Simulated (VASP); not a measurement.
## KCl (Sylvite): energy above the lowest point, PBE against volume, fitted and tested on a withheld row

System: KCl (Sylvite), 1 K and 1 Cl in the cell, space group Fm-3m. From the study “RPA total energies of KCl (Sylvite)”.

Method: exact exchange and RPA correlation on PBE orbitals, beside r2SCAN, beside HSE06; plane waves and PAW (VASP 6.6.1). Exact exchange and correlation are taken on one coarse mesh and aren't self-consistent; the correlation energy is extrapolated in the response cutoff by the program, which at the first volume adds -1300 meV an atom to the value at the highest cutoff and varies with the volume; a small fit error says nothing about that part. NBANDS follows the largest plane-wave count of any k point, which rises in steps with the volume.

Results; the value marked ? is withheld:

| volume (Å³/atom) | energy above the lowest point, PBE (meV/atom) |
| --- | --- |
| 29.282 | 18.88 |
| 30.216 | 8.76 |
| 31.151 | ? |
| 32.085 | 0.00 |
| 33.02 | 0.25 |

**Question.** What energy above the lowest point, PBE should the row at volume = 31.151 Å³/atom hold? Fit a suitable law to the other rows.

**Law.** Energy against volume follows the Birch–Murnaghan form, which is a polynomial in the Eulerian strain: second order (which fixes B′ at 4), a parabola in t = (V/31.151)^(−2/3) − 1. In symbols, E = c0 + c1 t + c2 t², with energy above the lowest point, PBE in meV/atom.

**Fit.** Least squares on 4 rows gives c0 = 2.6595, c1 = 215.876 and c2 = 4014.66.

| volume (Å³/atom) | t | computed | fit | computed − fit |
| --- | --- | --- | --- | --- |
| 29.282 | 0.042111 | 18.88 | 18.870 | 0.010 |
| 30.216 | 0.020524 | 8.76 | 8.781 | -0.021 |
| 32.085 | -0.019502 | 0.00 | -0.024 | 0.024 |
| 33.02 | -0.0381 | 0.25 | 0.262 | -0.012 |

The slope vanishes at t = -0.02689, so the minimum lies at V = 31.151 × (1 + t)^(−3/2) = 32.45 Å³/atom. There B = V d²E/dV² = (4/9)(1 + t)² (d²E/dt²) / V = 16.7 GPa.

**Prediction.** At volume = 31.151 Å³/atom, t = 0, so the law predicts 2.659 meV/atom. The computed value is 2.52 meV/atom, 0.139 below the prediction. The row lies between fitted rows, so this is an interpolation.

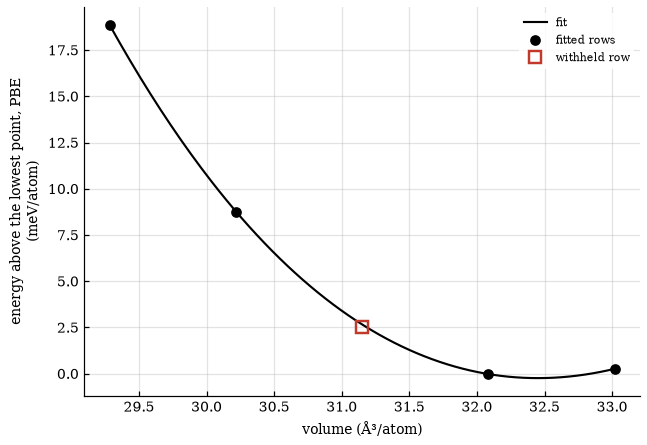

The rows, the fitted law and the withheld row.

Measured cost of this study's runs, whether or not they are used above (VASP, PBE, KCl, 2 atoms, k-mesh 4×4×4, cutoff 300 eV), all on 8 MPI ranks of Intel Xeon 6975P-C (Granite Rapids), shared host:

| run | bands | screening cutoff | runs | wall time |
| --- | --- | --- | --- | --- |
| SCF | – | – | 10 | 1.6 to 2.6 s each |
| empty bands | – | – | 5 | 2.8 to 3.6 s each |
| ALGO = ACFDT | 696 | 200 eV | 1 | 2.1 min |
| ALGO = ACFDT | 720 | 200 eV | 1 | 2.5 min |
| ALGO = ACFDT | 752 | 200 eV | 1 | 2.2 min |
| ALGO = ACFDT | 768 | 200 eV | 1 | 2.3 min |
| ALGO = ACFDT | 784 | 200 eV | 1 | 2.5 min |

Each time is that of one step. Some steps read the files of earlier runs, which need not all be listed here.

[Hosts, paths, dates, database ids (printed as entryN), source tags and the programs' standing remarks are cut or masked in the printed files.]

[Pressures printed for these runs are not shown converged in the cutoff: they can be off by several GPa and have the wrong sign.]
